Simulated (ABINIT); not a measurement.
# Bands of BaHfO₃ along high-symmetry lines

BaHfO₃, tetragonal, space group P4mm (No. 99); a = 4.170 Å and c = 4.170 Å. These bands were taken from a PBE calculation by ABINIT (a plane-wave cutoff of 980 eV). Dots are the computed points. Zero is the top of the valence band.

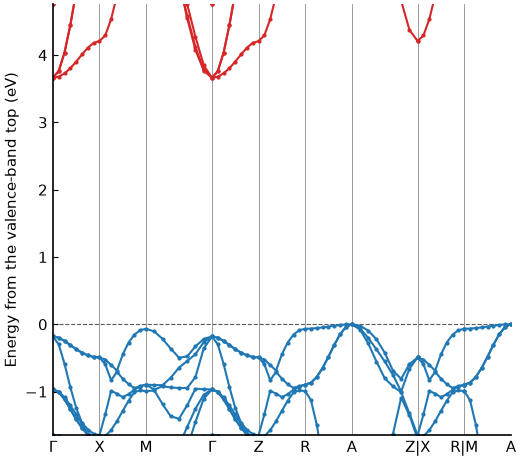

On the lines shown, the highest filled state is at A, the lowest empty one at Γ. The gap between them is 3.66 eV and indirect; the smallest vertical gap is 3.84 eV, at Γ. Gaps from PBE tend to fall short of measured ones, often by a third or more. No spin–orbit coupling is included, which for Hf changes the bands noticeably. The run says nothing on whether this crystal structure is the stable one.

```
point  highest filled (eV)  lowest empty (eV)  difference (eV)
    Γ                −0.18               3.66             3.84
    X                −0.49               4.21             4.70
    M                −0.07               6.33             6.39
    Z                −0.49               4.21             4.70
    R                −0.07               6.32             6.39
    A                 0.00               6.10             6.10
```

Some of these levels lie outside the frame of the plot.

Measured cost of this study's runs, whether or not they are used above (ABINIT, PBE, BaHfO3, 5 atoms, cutoff 36 Ha), all on 4 MPI ranks of Arm Neoverse V1, shared host:

| run | k-mesh | wall time |
| --- | --- | --- |
| SCF | 6×6×6 | 76 s |
| bands | – | 60 s |

Each time is that of one step. Some steps read the files of earlier runs, which need not all be listed here.
